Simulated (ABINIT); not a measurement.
# CaF2 (Fluorite): changed settings of a GW run in ABINIT

A base run on CaF2 (Fluorite), then changed inputs.

Program: ABINIT 10.8.3. Level of theory: PBE and many-body steps on it, plane waves. Results are calculated unless marked as measured.

## 1. Set-up

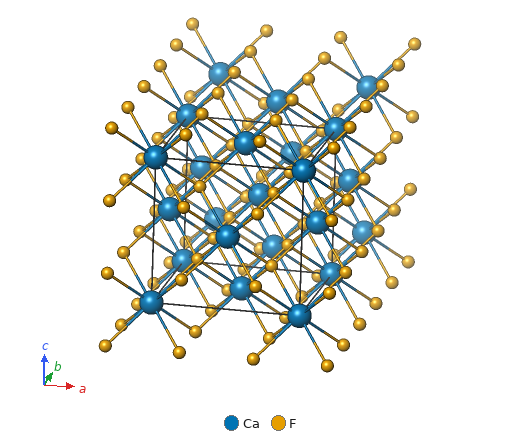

Start, viewed slightly off an axis; calcium blue, fluorine orange. 1×2×1 cells are drawn. This picture shows the conventional cell, with its axes. Some periodic images of atoms are drawn too.

The cell and positions come from the Crystallography Open Database and are kept as given unless a step says otherwise.

## 2. Screening, 6×6×6 mesh, 133 bands, screening to 190.5 eV

This step: ABINIT 10.8.3; RPA screening on PBE, plane waves, norm-conserving pseudopotentials.

The RPA dielectric matrix is built and inverted for each q.

File run.abi:

```
acell 3*1.0 Angstrom
rprim 
  -0.000000000000 2.731000000000 2.731000000000
  2.731000000000 0.000000000000 2.731000000000
  2.731000000000 2.731000000000 -0.000000000000
ntypat 2
znucl 20 9
natom 3
typat 1 2 2
xred 
  0.000000000000 0.000000000000 0.000000000000
  0.250000000000 0.250000000000 0.250000000000
  0.750000000000 0.750000000000 0.750000000000
pp_dirpath "pseudos"
pseudos "Ca.upf, F.upf"
ecut 36
ngkpt 6 6 6
nshiftk 1
shiftk 0 0 0
kptopt 1
chksymbreak 0
istwfk *1
occopt 1
irdwfk 1
optdriver 3
nband 133
ecuteps 7
inclvkb 2
awtr 1
symchi 1
indata_prefix "in"
outdata_prefix "out"
tmpdata_prefix "tmp"
```

Launch:

```bash
OMP_NUM_THREADS=1 mpirun -n 8 abinit run.abi > log
```

Log:

```text
.Version 10.8.3 of ABINIT. v10.8.2 released Aug 2026.

 Symmetries : space group Fm -3 m (#225); Bravais cF (face-center cubic)
[... echo of the input left out ...]
== DATASET  1 ==================================================================
-   mpi_nproc: 8, omp_nthreads: 1 (-1 if OMP is not activated)

--- !DatasetInfo
iteration_state: {dtset: 1, }
dimensions: {natom: 3, nkpt: 16, mband: 133, nsppol: 1, nspinor: 1, nspden: 1, mpw: 2874, }
cutoff_energies: {ecut:  36.0, pawecutdg:  -1.0, }
electrons: {nelect:   2.40000000E+01, charge:   0.00000000E+00, occopt:   1.00000000E+00, tsmear:   1.00000000E-02, }

 SCREENING: Calculation of the susceptibility and dielectric matrices

 Based on a program developped by R.W. Godby, V. Olevano, G. Onida, and L. Reining.
 Incorporated in ABINIT by V. Olevano, G.-M. Rignanese, and M. Torrent.
.Using double precision arithmetic ; gwpc =  8

[... cell and pseudopotentials left out ...]
--------------------------------------------------------------------------------

 ==== K-mesh for the wavefunctions ====
 Number of points in the irreducible wedge :    16
[... list of points left out ...]
 Together with 48 symmetry operations and time-reversal symmetry
 yields   216 points in the full Brillouin Zone.

 ==== Q-mesh for the screening function ====
 Number of points in the irreducible wedge :    16
[... list of points left out ...]
 Together with 48 symmetry operations and time-reversal symmetry
 yields   216 points in the full Brillouin Zone.

 setmesh: FFT mesh size selected  =    30x   30x   30
          total number of points  =        27000

 vcoul_init : cutoff-mode = AUXILIARY_FUNCTION
 q-points for optical limit:   1
     1)      0.000010    0.000020    0.000030

- screening: taking advantage of time-reversal symmetry
- Maximum band index for partially occupied states nbvw = 12
- Remaining bands to be divided among processors   nbcw = 121
- Number of bands treated by each node ~15

 Number of electrons calculated from density =   24.0000; Expected =   24.0000
 average of density, n =  0.087301
 r_s =    1.3984
 omega_plasma =   28.5013 [eV]

 calculating chi0 at frequencies [eV] :
  1    0.000000E+00    0.000000E+00
  2    0.000000E+00    2.850135E+01

--------------------------------------------------------------------------------
  q-point number  1        q = ( 0.000000, 0.000000, 0.000000) [r.l.u.]
--------------------------------------------------------------------------------
[... chi0 elements left out ...]
 For q-point:  0.000010 0.000020 0.000030
  dielectric constant =   2.1793
  dielectric constant without local fields =   2.3639

  Average fulfillment of the sum rule on Im[epsilon] for q-point    1 :     68.27  [%]
[... wings left out ...]
  q-point number  2        q = ( 0.166667, 0.000000, 0.000000) [r.l.u.]
--------------------------------------------------------------------------------
[... chi0 elements left out ...]
  Average fulfillment of the sum rule on Im[epsilon] for q-point    2 :     79.61  [%]

 [... 14 further q-points ...]
```

The job ended after 4.2 min (8 MPI ranks of Intel Xeon Platinum 8259CL at 2.50GHz (Skylake/Cascade Lake), shared host; peak memory 2.6 GiB).

This step gave:

```
ε∞ with local fields, on this mesh, along the program's q direction : 2.179
the same without local fields                                       : 2.364
plasma frequency                                                    : 28.50 eV
plane waves in the screening matrix                                 : 259
```

Local fields lower ε∞ by 8 %.

## 3. Base

The self-energy is evaluated for the states that the input lists, and the levels follow from it, in one-shot runs by the linearised quasiparticle equation.

This step: G0W0 on PBE, plane waves, norm-conserving pseudopotentials.

run.abi: that of step 2 with these lines changed.

```diff
@@ -24,8 +24,17 @@
 irdwfk 1
-optdriver 3
+optdriver 4
 nband 133
+gwcalctyp 0
+ecutsigx 36
+symsigma 1
+nkptgw 2
+kptgw 
+  0.5000000000 0.5000000000 0.0000000000
+  0.0000000000 0.0000000000 0.0000000000
+bdgw 
+  10 14
+  10 15
 ecuteps 7
-inclvkb 2
-awtr 1
-symchi 1
+irdscr 1
+ppmodel 1
 indata_prefix "in"
```

Log:

```text
.Version 10.8.3 of ABINIT. v10.8.2 released Aug 2026.

 Symmetries : space group Fm -3 m (#225); Bravais cF (face-center cubic)
[... echo of the input left out ...]
== DATASET  1 ==================================================================
-   mpi_nproc: 8, omp_nthreads: 1 (-1 if OMP is not activated)

--- !DatasetInfo
iteration_state: {dtset: 1, }
dimensions: {natom: 3, nkpt: 16, mband: 133, nsppol: 1, nspinor: 1, nspden: 1, mpw: 2874, }
cutoff_energies: {ecut:  36.0, pawecutdg:  -1.0, }
electrons: {nelect:   2.40000000E+01, charge:   0.00000000E+00, occopt:   1.00000000E+00, tsmear:   1.00000000E-02, }

 SIGMA: Calculation of the GW corrections

 Based on a program developped by R.W. Godby, V. Olevano, G. Onida, and L. Reining.
 Incorporated in ABINIT by V. Olevano, G.-M. Rignanese, and M. Torrent.
.Using double precision arithmetic ; gwpc =  8

[... cell and pseudopotentials left out ...]
--------------------------------------------------------------------------------

 ==== K-mesh for the wavefunctions ====
 Number of points in the irreducible wedge :    16
[... list of points left out ...]
 Together with 48 symmetry operations and time-reversal symmetry
 yields   216 points in the full Brillouin Zone.

 ==== Q-mesh for screening function ====
 Number of points in the irreducible wedge :    16
[... list of points left out ...]
 Together with 48 symmetry operations and time-reversal symmetry
 yields   216 points in the full Brillouin Zone.

 vcoul_init : cutoff-mode = AUXILIARY_FUNCTION
 q-points for optical limit:   1
     1)      0.000010    0.000020    0.000030
 setmesh: FFT mesh size selected  =    40x   40x   40
          total number of points  =        64000

 Number of electrons calculated from density =   24.0000; Expected =   24.0000
 average of density, n =  0.087301
 r_s =    1.3984
 omega_plasma =   28.5013 [eV]

 === KS Band Gaps ===
  >>>> For spin  1
   Minimum direct gap =   7.5850 [eV], located at k-point      :   0.0000  0.0000  0.0000
   Fundamental gap    =   7.3322 [eV], Top of valence bands at :   0.5000  0.5000  0.0000
                                       Bottom of conduction at :   0.0000  0.0000  0.0000
 SIGMA fundamental parameters:
 PLASMON POLE MODEL  1
 number of plane-waves for SigmaX                 2741
 number of plane-waves for SigmaC and W            259
 number of plane-waves for wavefunctions          2741
 number of bands                                   133
 number of independent spin polarizations            1
 number of spinorial components                      1
 number of k-points in IBZ                          16
 number of q-points in IBZ                          16
 number of symmetry operations                      48
 number of k-points in BZ                          216
 number of q-points in BZ                          216
 number of frequencies for dSigma/dE                 9
 frequency step for dSigma/dE [eV]                0.25
 number of omega for Sigma on real axis              0
 max omega for Sigma on real axis  [eV]           0.00
 zcut for avoiding poles [eV]                     0.10

 EPSILON^-1 parameters (SCR file):
 dimension of the eps^-1 matrix on file            259
 dimension of the eps^-1 matrix used               259
 number of plane-waves for wavefunctions          2741
 number of bands                                   133
 number of q-points in IBZ                          16
 number of frequencies                               2
 number of real frequencies                          1
 number of imag frequencies                          1

 matrix elements of self-energy operator (all in [eV])

 Perturbative Calculation

--- !SelfEnergy_ee
iteration_state: {dtset: 1, }
kpoint     : [   0.500,    0.500,    0.000, ]
spin       : 1
KS_gap     :    8.145
QP_gap     :   12.498
Delta_QP_KS:    4.353
data: !SigmaeeData |
     Band     E0 <VxcDFT>   SigX SigC(E0)      Z dSigC/dE  Sig(E)    E-E0       E
       10   0.851 -22.573 -30.137   4.972   0.814  -0.228 -24.684  -2.112  -1.261
       11   0.851 -22.573 -30.137   4.972   0.814  -0.228 -24.684  -2.112  -1.261
       12   1.210 -23.182 -30.767   5.057   0.814  -0.229 -25.239  -2.057  -0.848
       13   9.354 -13.312  -7.386  -3.307   0.877  -0.141 -11.016   2.296  11.650
       14  10.751 -15.901  -8.408  -3.915   0.873  -0.146 -12.779   3.122  13.873

--- !SelfEnergy_ee
iteration_state: {dtset: 1, }
kpoint     : [   0.000,    0.000,    0.000, ]
spin       : 1
KS_gap     :    7.585
QP_gap     :   10.623
Delta_QP_KS:    3.038
data: !SigmaeeData |
     Band     E0 <VxcDFT>   SigX SigC(E0)      Z dSigC/dE  Sig(E)    E-E0       E
       10   0.957 -22.744 -30.353   4.999   0.814  -0.228 -24.870  -2.126  -1.169
       11   0.957 -22.744 -30.353   4.999   0.814  -0.228 -24.870  -2.126  -1.169
       12   0.957 -22.744 -30.353   4.999   0.814  -0.228 -24.870  -2.126  -1.169
       13   8.542  -9.286  -5.120  -3.141   0.890  -0.124  -8.373   0.912   9.454
       14  10.399 -14.763  -7.265  -3.970   0.875  -0.143 -11.677   3.086  13.485
       15  10.399 -14.763  -7.265  -3.970   0.875  -0.143 -11.677   3.086  13.485

== END DATASET(S) ==============================================================
================================================================================

 -outvars: echo values of variables after computation  --------
           etotal      0.0000000000E+00
            nband         133
             nkpt          16
          spgroup         225
 [... the other variables as echoed above ...]

 Calculation completed.
```

Run time: 25 s. Hardware: 8 MPI ranks; peak memory 2.5 GiB; 3.4 min of CPU time.

This step gave:

```
G0W0 gap on the points computed              : 10.30 eV
starting gap on the mesh                     : 7.332 eV
k of the valence top                         : 0.5, 0.5, 0
k of the conduction bottom                   : 0, 0, 0
Z at the valence top                         : 0.814
Z at the conduction bottom                   : 0.89
least direct G0W0 gap on the computed points : 10.62 eV
```

The gap on the mesh goes from 7.33 eV to 10.30 eV, a correction of +2.97 eV.

## 4. Coulomb singularity

run.abi: that of step 3 with these lines changed.

```diff
@@ -39,2 +39,3 @@
 ppmodel 1
+gw_icutcoul 0
 indata_prefix "in"
```

Log:

```text
.Version 10.8.3 of ABINIT. v10.8.2 released Aug 2026.

 Symmetries : space group Fm -3 m (#225); Bravais cF (face-center cubic)
[... echo of the input left out ...]
== DATASET  1 ==================================================================
-   mpi_nproc: 8, omp_nthreads: 1 (-1 if OMP is not activated)

--- !DatasetInfo
iteration_state: {dtset: 1, }
dimensions: {natom: 3, nkpt: 16, mband: 133, nsppol: 1, nspinor: 1, nspden: 1, mpw: 2874, }
cutoff_energies: {ecut:  36.0, pawecutdg:  -1.0, }
electrons: {nelect:   2.40000000E+01, charge:   0.00000000E+00, occopt:   1.00000000E+00, tsmear:   1.00000000E-02, }

 SIGMA: Calculation of the GW corrections

 Based on a program developped by R.W. Godby, V. Olevano, G. Onida, and L. Reining.
 Incorporated in ABINIT by V. Olevano, G.-M. Rignanese, and M. Torrent.
.Using double precision arithmetic ; gwpc =  8

[... cell and pseudopotentials left out ...]
--------------------------------------------------------------------------------

 ==== K-mesh for the wavefunctions ====
 Number of points in the irreducible wedge :    16
[... list of points left out ...]
 Together with 48 symmetry operations and time-reversal symmetry
 yields   216 points in the full Brillouin Zone.

 ==== Q-mesh for screening function ====
 Number of points in the irreducible wedge :    16
[... list of points left out ...]
 Together with 48 symmetry operations and time-reversal symmetry
 yields   216 points in the full Brillouin Zone.

 === Spherical cutoff ===

  Cutoff radius .........    24.2021 [Bohr]
  Volume of the sphere ..   59380.72 [Bohr^3]
 q-points for optical limit:   1
     1)      0.000010    0.000020    0.000030
 setmesh: FFT mesh size selected  =    40x   40x   40
          total number of points  =        64000

[...]
number of omega for Sigma on real axis              0
 max omega for Sigma on real axis  [eV]           0.00
 zcut for avoiding poles [eV]                     0.10

 EPSILON^-1 parameters (SCR file):
 dimension of the eps^-1 matrix on file            259
 dimension of the eps^-1 matrix used               259
 number of plane-waves for wavefunctions          2741
 number of bands                                   133
 number of q-points in IBZ                          16
 number of frequencies                               2
 number of real frequencies                          1
 number of imag frequencies                          1

 matrix elements of self-energy operator (all in [eV])

 Perturbative Calculation

--- !SelfEnergy_ee
iteration_state: {dtset: 1, }
kpoint     : [   0.500,    0.500,    0.000, ]
spin       : 1
KS_gap     :    8.145
QP_gap     :   12.755
Delta_QP_KS:    4.611
data: !SigmaeeData |
     Band     E0 <VxcDFT>   SigX SigC(E0)      Z dSigC/dE  Sig(E)    E-E0       E
       10   0.851 -22.573 -30.163   4.636   0.826  -0.210 -25.014  -2.441  -1.590
       11   0.851 -22.573 -30.163   4.636   0.826  -0.210 -25.014  -2.441  -1.590
       12   1.210 -23.182 -30.790   4.712   0.826  -0.210 -25.575  -2.393  -1.183
[...]
--- !SelfEnergy_ee
iteration_state: {dtset: 1, }
kpoint     : [   0.000,    0.000,    0.000, ]
spin       : 1
KS_gap     :    7.585
QP_gap     :   10.811
Delta_QP_KS:    3.226
data: !SigmaeeData |
     Band     E0 <VxcDFT>   SigX SigC(E0)      Z dSigC/dE  Sig(E)    E-E0       E
[...]
14  10.399 -14.763  -7.268  -3.951   0.877  -0.141 -11.657   3.106  13.506
       15  10.399 -14.763  -7.268  -3.951   0.877  -0.141 -11.657   3.106  13.506

== END DATASET(S) ==============================================================
================================================================================

 -outvars: echo values of variables after computation  --------
           etotal      0.0000000000E+00
            nband         133
             nkpt          16
          spgroup         225
 [... the other variables as echoed above ...]

 Calculation completed.
```

Run time: 26 s. Hardware: 8 MPI ranks; peak memory 2.5 GiB; 3.5 min of CPU time.

Numbers from this step:

| Item | Value |
| --- | --- |
| G0W0 gap on the points computed | 10.49 eV |
| starting gap on the mesh | 7.332 eV |
| k of the valence top | 0.5, 0.5, 0 |
| k of the conduction bottom | 0, 0, 0 |
| Z at the valence top | 0.826 |
| Z at the conduction bottom | 0.89 |
| least direct G0W0 gap on the computed points | 10.81 eV |

Against G0W0 in ABINIT (6×6×6 mesh, 133 bands, screening to 190.5 eV, Godby-Needs plasmon pole), the gap moves by +0.191 eV.

## 5. Side by side

Times are wall times on 8 MPI ranks of Intel Xeon Platinum 8259CL at 2.50GHz (Skylake/Cascade Lake), shared host, good to a factor of about two. A run's time includes the screening step that it read.

| run | mesh | bands | screening cutoff (eV) | DFT gap (eV) | gap on the mesh (eV) | direct (eV) | ε∞ used | time |
| --- | --- | --- | --- | --- | --- | --- | --- | --- |
| base | 6×6×6 | 133 | 190.5 | 7.332 | 10.302 | 10.623 | 2.18 | 4.7 min |
| Coulomb singularity | 6×6×6 | 133 | 190.5 | 7.332 | 10.493 | 10.811 | 2.18 | 4.7 min |

## 6. Results

```yaml
base: 10.302 eV
coulomb_singularity: 10.493 eV
known_limits: not at the basis limit
```

Coulomb singularity: +0.191 eV against base (keys changed: gw_icutcoul). Bands and cutoff are finite, so the gap is not at the basis limit. The miss can reach some tenths of an eV and take either sign; the mesh is an error of its own. In the G0W0 runs levels were corrected at 2 k points alone, so a gap called «on the mesh» is the least over those, and an edge elsewhere would be missed.

[Paths, hosts, dates, memory and timing lines, banners, echoed tables and standing remarks are left out of the program output.]

[Logs are printed without paths, hosts, clocks, repeated set-up lines and the standing remarks that a program may print on its own settings, such as how far it seeks lower states.]

[Runs of the session that timed out or met a known fault of the program may be left out.]

[Hosts, paths, dates, database ids (printed as entryN), source tags and the programs' standing remarks are cut or masked in the printed files.]

[G0W0 gaps are taken among the corrected bands and points alone; a level outside them can change the order at an edge.]

[Where the unnamed code stands beside ABINIT at settings called matched, ABINIT's density can come from a denser mesh and the files from another edition; pairs whose starting gaps differed by over 0.03 eV were left out, so agreement reads better than it is.]
